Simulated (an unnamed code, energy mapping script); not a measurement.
# MnO (Manganosite): J from the energies of magnetic orders, part 2 of 2

How strongly do the moments of MnO (Manganosite) couple under r²SCAN? The plan is to run several orders and fit a Heisenberg model.

r²SCAN; plane waves, collinear spin, no spin–orbit coupling.

So far. Step 4 (Run 3 (parallel; cell B, 4 atoms)): The run ends ferromagnetic. For each magnetic atom its energy differs from the parallel run of the first cell by 0.02 meV, an error that one common reference would have brought in. Step 5 (Run 4 (compensated +−; cell B, 4 atoms)): The run ends antiferromagnetic, 106.54 meV a magnetic atom below the parallel order of its cell.

In doubt: warnings of the run leave room for a lower electronic state (steps 6, 8, 10), so energies may not be the lowest and differences between runs may mislead.

## 6. Parallel start in cell C (6 atoms)

The parallel order again, as the reference for this cell.

input.yaml reads:

```yaml
crystal:
  lattice:
    - [0.0, 2.223, 2.223]
    - [-2.223, 0.0, -2.223]
    - [-4.446, -4.446, 4.446]
  atoms:
    - { symbol: Mn, position: [0.0, 0.0, 0.0], spin: 4.5 }
    - { symbol: Mn, position: [0.333333333, 0.666666667, 0.666666667], spin: 4.5 }
    - { symbol: Mn, position: [0.666666667, 0.333333333, 0.333333333], spin: 4.5 }
    - { symbol: O, position: [0.666666667, 0.333333333, 0.833333333] }
    - { symbol: O, position: [0.0, 0.0, 0.5] }
    - { symbol: O, position: [0.333333333, 0.666666667, 0.166666667] }
magnetization:
  spin_polarized: true
kpoints:
  mp_grid: { grid: [13, 13, 5] }
hamiltonian:
  xc: r2scan
scf:
  occupations: { method: fermi_dirac, width: 0.05 }
output:
  eigenvalues: true
```

Command:

```console
dft run input.yaml --threads 4 --pin off --max-ram 8192MiB --backend cpu --events-out ev --progress --plain --runs-dir out
```

Numbers of over 12 decimals in the logs are rounded to 6 here.

The program printed:

```text
[...]
Crystal: 6 atoms, lattice volume = 65.913 Å³
Basis set: ecut = 500 eV, 1661 PW (Γ), exchange–correlation on 96×96×240 points (64 copies of the dense FFT grid, shifted against one another)
Bands: 46, of which v1, the nominal top of the filled ones, is band 32 counted from 1 (31 counted from 0)
Symmetry: 36 space group operations
[...]
k-points: 91 of 845
[...]
k-point 0 ↑: bands = [... 28 lower, 10.1126, 10.2474, 10.2474, 10.2474, 10.2474, 10.6211, 10.6211, 12.6386, ... 10 higher]
  k-point 1 ↑: bands = [... 28 lower, 10.0858, 10.3771, 10.3771, 10.3975, 10.4656, 10.4656, 10.8255, 12.1890, ... 10 higher]
  k-point 2 ↑: bands = [... 28 lower, 10.0161, 10.1933, 10.4493, 10.4493, 10.9518, 11.0558, 11.0558, 11.6490, ... 10 higher]
  k-point 90 ↓: bands = [... 28 lower, 15.9385, 16.1424, 16.7093, 16.7413, 16.7555, 16.8407, 16.9034, 16.9687, ... 10 higher]
[key lines of the parts left out:]
SCF converged after 16 iterations
Magnetization: 14.9957 μB (38.9979 up, 24.0021 down)
Free energy (F): -13420.842613 eV
Fermi energy:    13.293348 eV
```

Run time: 26 s. Hardware: 4 threads of Arm Neoverse V1, shared host; peak memory 0.88 GiB; 98 s of CPU time.

The run ends ferromagnetic. For each magnetic atom its energy differs from the parallel run of the first cell by 0.03 meV, an error that one common reference would have brought in.

## 7. Order 6: uncompensated ++−, cell C of 6 atoms

This order reverses 4 of the 12 neighbours at 3.14 Å, 4 of the 6 neighbours at 4.45 Å and 12 of the 24 neighbours at 5.45 Å, counted for an average magnetic atom.

Edit input.yaml of step 6 so:

```diff
@@ -8,3 +8,3 @@
     - { symbol: Mn, position: [0.333333333, 0.666666667, 0.666666667], spin: 4.5 }
-    - { symbol: Mn, position: [0.666666667, 0.333333333, 0.333333333], spin: 4.5 }
+    - { symbol: Mn, position: [0.666666667, 0.333333333, 0.333333333], spin: -4.5 }
     - { symbol: O, position: [0.666666667, 0.333333333, 0.833333333] }
```

The program printed:

```text
[...]
Crystal: 6 atoms, lattice volume = 65.913 Å³
Basis set: ecut = 500 eV, 1661 PW (Γ), exchange–correlation on 96×96×240 points (64 copies of the dense FFT grid, shifted against one another)
Bands: 46, of which v1, the nominal top of the filled ones, is band 32 counted from 1 (31 counted from 0)
Symmetry: 12 space group operations
[...]
k-points: 91 of 845
[...]
k-point 0 ↑: bands = [... 28 lower, 10.2516, 10.6491, 11.0177, 11.0177, 12.6858, 12.6858, 13.5322, 15.3548, ... 10 higher]
  k-point 1 ↑: bands = [... 28 lower, 10.2455, 10.6440, 11.1696, 11.1696, 12.6166, 12.6166, 13.8402, 15.3748, ... 10 higher]
  k-point 2 ↑: bands = [... 28 lower, 10.2364, 10.6425, 11.4139, 11.4139, 12.4794, 12.4794, 14.5205, 15.3308, ... 10 higher]
  k-point 90 ↓: bands = [... 28 lower, 11.9244, 15.5043, 15.5615, 15.9839, 16.2619, 16.3399, 16.5202, 16.8089, ... 10 higher]
[key lines of the parts left out:]
SCF converged after 15 iterations
Magnetization: 5.0000 μB (34.0000 up, 29.0000 down)
Free energy (F): -13421.065802 eV
Fermi energy:    13.200078 eV
```

It took 27 s on 4 threads; peak memory 0.89 GiB; 1.7 min of CPU time.

The run ends ferrimagnetic, 74.64 meV a magnetic atom below the parallel order of its cell.

## 8. Run 7 (parallel; cell D, 6 atoms)

The parallel order again, as the reference for this cell.

This run holds the same structure in another cell (b 3.144 → 4.446 Å, c 7.701 → 5.445 Å, α 90.0 → 114.1°, β 90.0 → 106.8°, γ 120.0 → 90.0°).

input.yaml, the sections that differ from step 7:

```yaml
crystal:
  lattice:
    - [0.0, -2.223, -2.223]
    - [-4.446, 0.0, 0.0]
    - [2.223, 4.446, -2.223]
  atoms:
    - { symbol: Mn, position: [0.666666667, 0.666666667, 0.333333333], spin: 4.5 }
    - { symbol: Mn, position: [0.333333333, 0.333333333, 0.666666667], spin: 4.5 }
    - { symbol: Mn, position: [0.0, 0.0, 0.0], spin: 4.5 }
    - { symbol: O, position: [0.666666667, 0.166666667, 0.333333333] }
    - { symbol: O, position: [0.333333333, 0.833333333, 0.666666667] }
    - { symbol: O, position: [0.0, 0.5, 0.0] }
kpoints:
  mp_grid: { grid: [12, 12, 12] }
# magnetization, hamiltonian, scf, output: as in step 7
```

The program printed:

```text
[...]
Crystal: 6 atoms, lattice volume = 65.913 Å³
Basis set: ecut = 500 eV, 1653 PW (Γ), exchange–correlation on 96×144×160 points (64 copies of the dense FFT grid, shifted against one another)
Bands: 46, of which v1, the nominal top of the filled ones, is band 32 counted from 1 (31 counted from 0)
Symmetry: 24 space group operations
[...]
k-points: 280 of 1728
[...]
k-point 0 ↑: bands = [... 28 lower, 10.1119, 10.1466, 10.1466, 10.4716, 10.4716, 10.8834, 10.8834, 11.2305, ... 10 higher]
  k-point 1 ↑: bands = [... 28 lower, 10.2070, 10.3212, 10.3679, 10.3895, 10.5437, 10.8508, 10.9032, 11.2015, ... 10 higher]
  k-point 2 ↑: bands = [... 28 lower, 10.2995, 10.3685, 10.4389, 10.6043, 10.8123, 10.8282, 10.9036, 11.1450, ... 10 higher]
  k-point 279 ↓: bands = [... 28 lower, 16.1626, 16.1626, 16.5315, 16.5315, 16.6165, 16.9198, 17.4056, 17.4797, ... 10 higher]
[key lines of the parts left out:]
SCF converged after 16 iterations
Magnetization: 14.9965 μB (38.9982 up, 24.0018 down)
Free energy (F): -13420.842629 eV
Fermi energy:    13.284501 eV
```

The job ended after 91 s (4 threads; peak memory 1.6 GiB).

The run ends ferromagnetic. For each magnetic atom its energy differs from the parallel run of the first cell by 0.05 meV, an error that one common reference would have brought in.

## 9. Run 8 (uncompensated ++−; cell D, 6 atoms)

This order reverses 6.67 of the 12 neighbours at 3.14 Å, 2.67 of the 6 neighbours at 4.45 Å and 8 of the 24 neighbours at 5.45 Å, counted for an average magnetic atom.

Edit input.yaml of step 8 so:

```diff
@@ -8,3 +8,3 @@
     - { symbol: Mn, position: [0.333333333, 0.333333333, 0.666666667], spin: 4.5 }
-    - { symbol: Mn, position: [0.0, 0.0, 0.0], spin: 4.5 }
+    - { symbol: Mn, position: [0.0, 0.0, 0.0], spin: -4.5 }
     - { symbol: O, position: [0.666666667, 0.166666667, 0.333333333] }
```

The program printed:

```text
[...]
Crystal: 6 atoms, lattice volume = 65.913 Å³
Basis set: ecut = 500 eV, 1653 PW (Γ), exchange–correlation on 96×144×160 points (64 copies of the dense FFT grid, shifted against one another)
Bands: 46, of which v1, the nominal top of the filled ones, is band 32 counted from 1 (31 counted from 0)
Symmetry: 8 space group operations
[...]
k-points: 280 of 1728
[...]
k-point 0 ↑: bands = [... 28 lower, 10.4324, 10.4574, 10.8953, 10.9102, 11.2340, 12.5661, 13.5395, 15.0834, ... 10 higher]
  k-point 1 ↑: bands = [... 28 lower, 10.4537, 10.5024, 10.9057, 10.9992, 11.2146, 12.5380, 13.6940, 15.0963, ... 10 higher]
  k-point 2 ↑: bands = [... 28 lower, 10.4434, 10.6183, 10.8916, 11.1596, 11.2069, 12.4798, 14.1024, 15.1287, ... 10 higher]
  k-point 279 ↓: bands = [... 28 lower, 12.6719, 15.6521, 15.7003, 16.0030, 16.0727, 16.4509, 16.7275, 16.8923, ... 10 higher]
[key lines of the parts left out:]
SCF converged after 14 iterations
Magnetization: 5.0000 μB (34.0000 up, 29.0000 down)
Free energy (F): -13421.081037 eV
Fermi energy:    13.350563 eV
```

Run time: 77 s. Hardware: 4 threads; peak memory 1.7 GiB; 5 min of CPU time.

The run ends ferrimagnetic, 79.73 meV a magnetic atom below the parallel order of its cell.

## 10. Parallel start in cell E (6 atoms)

A new cell needs its own zero of energy.

This run holds the same structure in another cell (b 4.446 → 3.144 Å, c 5.445 → 7.030 Å, α 114.1 → 102.9°, β 106.8 → 102.9°).

input.yaml, the sections that differ from step 9:

```yaml
crystal:
  lattice:
    - [0.0, 2.223, 2.223]
    - [0.0, 2.223, -2.223]
    - [-6.669, -2.223, 0.0]
  atoms:
    - { symbol: Mn, position: [0.0, 0.0, 0.0], spin: 4.5 }
    - { symbol: Mn, position: [0.333333333, 0.333333333, 0.666666667], spin: 4.5 }
    - { symbol: Mn, position: [0.666666667, 0.666666667, 0.333333333], spin: 4.5 }
    - { symbol: O, position: [0.833333333, 0.833333333, 0.666666667] }
    - { symbol: O, position: [0.166666667, 0.166666667, 0.333333333] }
    - { symbol: O, position: [0.5, 0.5, 0.0] }
# magnetization, kpoints, hamiltonian, scf, output: as in step 9
```

The program printed:

```text
[...]
Crystal: 6 atoms, lattice volume = 65.913 Å³
Basis set: ecut = 500 eV, 1649 PW (Γ), exchange–correlation on 96×96×216 points (64 copies of the dense FFT grid, shifted against one another)
Bands: 46, of which v1, the nominal top of the filled ones, is band 32 counted from 1 (31 counted from 0)
Symmetry: 48 space group operations
[...]
k-points: 163 of 1728
[...]
k-point 0 ↑: bands = [... 28 lower, 9.6078, 10.1123, 10.1124, 10.4118, 10.4118, 10.8386, 10.8386, 10.8386, ... 10 higher]
  k-point 1 ↑: bands = [... 28 lower, 9.7013, 10.1154, 10.2813, 10.3797, 10.4408, 10.8220, 10.8220, 10.8396, ... 10 higher]
  k-point 2 ↑: bands = [... 28 lower, 9.8657, 10.1242, 10.3457, 10.4660, 10.5525, 10.7960, 10.7960, 10.8207, ... 10 higher]
  k-point 162 ↓: bands = [... 28 lower, 16.5536, 16.5536, 16.6169, 16.7910, 16.7910, 16.7972, 16.7972, 16.9186, ... 10 higher]
[key lines of the parts left out:]
SCF converged after 16 iterations
Magnetization: 14.9959 μB (38.9980 up, 24.0020 down)
Free energy (F): -13420.842665 eV
Fermi energy:    13.290900 eV
```

The job ended after 52 s (4 threads; peak memory 1.2 GiB).

The run ends ferromagnetic. For each magnetic atom its energy differs from the parallel run of the first cell by 0.02 meV, an error that one common reference would have brought in.

## 11. Uncompensated ++− start in cell E (6 atoms)

This order reverses 5.33 of the 12 neighbours at 3.14 Å, 1.33 of the 6 neighbours at 4.45 Å and 16 of the 24 neighbours at 5.45 Å, counted for an average magnetic atom.

Edit input.yaml of step 10 so:

```diff
@@ -8,3 +8,3 @@
     - { symbol: Mn, position: [0.333333333, 0.333333333, 0.666666667], spin: 4.5 }
-    - { symbol: Mn, position: [0.666666667, 0.666666667, 0.333333333], spin: 4.5 }
+    - { symbol: Mn, position: [0.666666667, 0.666666667, 0.333333333], spin: -4.5 }
     - { symbol: O, position: [0.833333333, 0.833333333, 0.666666667] }
```

The program printed:

```text
[...]
Crystal: 6 atoms, lattice volume = 65.913 Å³
Basis set: ecut = 500 eV, 1649 PW (Γ), exchange–correlation on 96×96×216 points (64 copies of the dense FFT grid, shifted against one another)
Bands: 46, of which v1, the nominal top of the filled ones, is band 32 counted from 1 (31 counted from 0)
Symmetry: 16 space group operations
[...]
k-points: 163 of 1728
[...]
k-point 0 ↑: bands = [... 28 lower, 10.1876, 10.3907, 10.4944, 10.8795, 10.8795, 11.3036, 13.5058, 14.0849, ... 10 higher]
  k-point 1 ↑: bands = [... 28 lower, 10.1879, 10.3904, 10.5903, 10.8720, 10.8720, 11.2960, 13.5906, 14.0845, ... 10 higher]
  k-point 2 ↑: bands = [... 28 lower, 10.1885, 10.3897, 10.7580, 10.8496, 10.8496, 11.2759, 13.8322, 14.0834, ... 10 higher]
  k-point 162 ↓: bands = [... 28 lower, 11.3934, 14.5106, 14.5106, 16.1946, 16.1946, 16.5155, 16.5432, 16.7126, ... 10 higher]
[key lines of the parts left out:]
SCF converged after 18 iterations
Magnetization: 5.0000 μB (34.0000 up, 29.0000 down)
Free energy (F): -13421.004928 eV
Fermi energy:    13.410700 eV
```

The job ended after 58 s (4 threads; peak memory 1.2 GiB; 3.7 min of CPU time).

The run ends ferrimagnetic, 54.32 meV a magnetic atom below the parallel order of its cell.

## 12. The fit

Each energy difference is a sum of couplings weighted by the pairs that the order reverses. A few near shells are fitted to the differences by least squares. Energies are those extrapolated to zero occupation width, not the free energies F.

The orders side by side; each is measured from the parallel order in the same cell and on the same mesh:

| order | atoms | energy (meV a magnetic atom) | moments (μB) | moments kept as typed | opposed neighbours at 3.14, 4.45, 5.45 Å |
| --- | --- | --- | --- | --- | --- |
| parallel in cell A | 4 | 0.00 | 4.26 | yes | 0, 0, 0 |
| compensated +− in cell A | 4 | -55.79 | 4.24 | yes | 8, 0, 16 |
| parallel in cell B | 4 | 0.00 | 4.26 | yes | 0, 0, 0 |
| compensated +− in cell B | 4 | -106.54 | 4.20 | yes | 6, 6, 12 |
| parallel in cell C | 6 | 0.00 | 4.26 | yes | 0, 0, 0 |
| uncompensated ++− in cell C | 6 | -74.64 | 4.19 to 4.23 | yes | 4, 4, 12 |
| parallel in cell D | 6 | 0.00 | 4.26 | yes | 0, 0, 0 |
| uncompensated ++− in cell D | 6 | -79.73 | 4.20 to 4.23 | yes | 6.67, 2.67, 8 |
| parallel in cell E | 6 | 0.00 | 4.26 | yes | 0, 0, 0 |
| uncompensated ++− in cell E | 6 | -54.32 | 4.22 to 4.24 | yes | 5.33, 1.33, 16 |

Couplings from the energies, with E = −Σ J e·e over ordered pairs:

| pair | distance (Å) | neighbours | J (meV) |
| --- | --- | --- | --- |
| Mn–Mn | 3.14 | 12 | -3.48 |
| Mn–Mn | 4.45 | 6 | -5.44 |
| Mn–Mn | 5.45 | 24 | 0.00828 |
| Mn–Mn | 6.29 | 12 | -0.328 |

These orders cannot tell some unfitted shells from fitted ones: the value at 3.14 Å holds J(3.14) + 4 J(8.32); other unfitted shells add to the values wholly or in part.

Adding the shell at 7.03 Å gives -3.4, -5.4, 0.022, -0.34 and -0.064 meV and a mean-field temperature of 218 K, an exact solve that tests nothing.

Limits of this fit: some orders are gapless and others have a gap.

In mean field these couplings order at 222 K, at q = (0.50, 0.50, 0.50) in fractions of the conventional cell's reciprocal vectors, and give a Curie–Weiss temperature of -605 K.

## 13. Ordering temperature by Monte Carlo

Mean field ignores fluctuations and overstates the ordering temperature, so the model is also sampled. The heat capacity peaks where order sets in.

Classical unit spins with these couplings on 8×8×4 copies of a cell that holds the lowest order (512 spins), heat-bath sweeps, cooled from random directions, 831 sweeps to settle and 2493 measured at each temperature, averaged over 4 runs.

| T (K) | order along the lowest pattern | net moment | heat capacity (k_B a spin) |
| --- | --- | --- | --- |
| 26.7 | 0.30 | 0.01 | 1.04 |
| 45.6 | 0.36 | 0.01 | 1.10 |
| 74.0 | 0.31 | 0.01 | 1.24 |
| 93.0 | 0.38 | 0.01 | 1.34 |
| 112 | 0.31 | 0.01 | 1.63 |
| 131 | 0.25 | 0.02 | 1.98 |
| 140 | 0.21 | 0.02 | 1.86 |
| 159 | 0.15 | 0.02 | 1.00 |
| 178 | 0.11 | 0.02 | 0.63 |
| 197 | 0.09 | 0.02 | 0.45 |
| 226 | 0.08 | 0.02 | 0.32 |
| 244 | 0.07 | 0.02 | 0.29 |

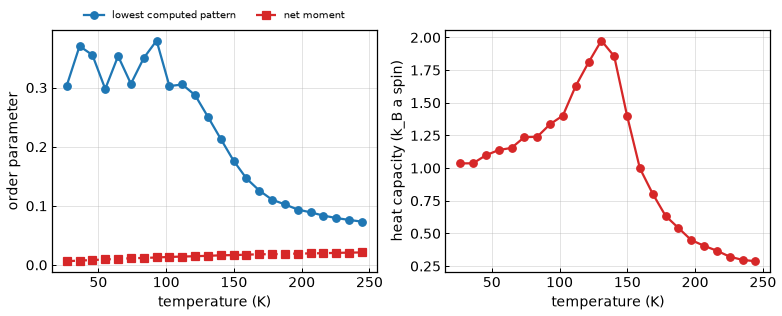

Order parameter and heat capacity against temperature.

The smoothed heat capacity peaks at 130 K. The order column follows one pattern alone; equivalent domains or another pattern share the rest.

## 14. Comparison

The first set of orders, under PBE+U (4 eV), took 11 min of CPU time summed over its finished orders (seed run apart), these 25 min.

| quantity | this set | first set |
| --- | --- | --- |
| J at 3.14 Å, meV | -3.48 | -3.45 |
| J at 4.45 Å, meV | -5.44 | -2.94 |
| J at 5.45 Å, meV | 0.00828 | -0.0193 |
| J at 6.29 Å, meV | -0.328 | -0.187 |
| ordering temperature, mean field, K | 222 | 119 |
| heat-capacity peak, Monte Carlo, K | 130 | 50.8 |

The coupling that led in the first set goes from -3.45 to -3.48 meV.

## 15. Results

```json
{
  "lowest order tried": "compensated +− in cell B",
  "largest fitted value (a combination of shells), Mn–Mn at 4.45 Å": "-5.44 meV",
  "ordering temperature, mean field": "222 K",
  "heat-capacity peak, Monte Carlo": "130 K"
}
```

In words: Of the orders tried, MnO (Manganosite) prefers the order “compensated +− in cell B” under r²SCAN, with 6 of 12 neighbours at 3.14 Å, 6 of 6 neighbours at 4.45 Å and 12 of 24 neighbours at 5.45 Å opposed, and the heat capacity of the fitted model peaks near 130 K (Monte Carlo, classical spins). The coupling at 4.45 Å is 1.9 times that of the first set, at 2.3 times the CPU time. The largest fitted coupling is the Mn–Mn pair at 4.45 Å, antiferromagnetic at -5.4 meV, across a ligand at about 180°. The orders also reverse pairs at 7.03 Å, which are not fitted, so the fitted values hold their part too. With 5 differences for 4 couplings the fit misses by 0.79 meV at most, a small part of the spread. In the fitted orders moments change by up to 1.6 % against the parallel run of the same cell, so their size stays put. The fit is in doubt: some orders are gapless and others have a gap. The couplings are then rough, the small ones most of all. Monte Carlo puts the peak at 0.59 of the mean-field temperature, since mean field leaves out fluctuations. In tests on simple cubic and body-centred models such peaks lay 5 to 6 % under the bulk value. On cooling, the order along the one computed pattern stays at or under 0.38: the model settles in an equivalent domain, a degenerate mixture or another order. The Curie–Weiss temperature is 4.6 times the peak temperature in size, a mark of frustration. The parallel order holds 5 μB a magnetic atom, spin 2.5; the common factor (S+1)/S would raise the classical 130 K to 182 K, a correction that often overshoots. The classical value and the one scaled by (S+1)/S differ by a factor of 1.4, so closeness of either to the measured temperature is partly a matter of convention.

Calculation against experiment:

```
                             quantity  measured  r²SCAN, Monte Carlo  r²SCAN, Monte Carlo × (S+1)/S
ordering temperature (spin model) (K)       118        130 (+10.3 %)                  182 (+54.5 %)
```

Measured values from arxiv:1410.6377 (2014).

**Verdict.** For the ordering temperature, of the levels listed nearest comes r²SCAN, Monte Carlo (+10.3 %) and farthest r²SCAN, Monte Carlo × (S+1)/S (+54.5 %). No cell relaxation is part of this session.

[Logs and program files are shortened in this print: banners, set-up blocks, solver, clock and traceback lines can be left out without a mark of their own.]

[Logs are printed without paths, hosts, clocks, repeated set-up lines and the standing remarks that a program may print on its own settings, such as how far it seeks lower states.]

[Hosts, paths, dates, database ids (printed as entryN), source tags and the programs' standing remarks are cut or masked in the printed files.]

[Where a cell is said to come from a database of computed structures, the database is the Materials Project.]
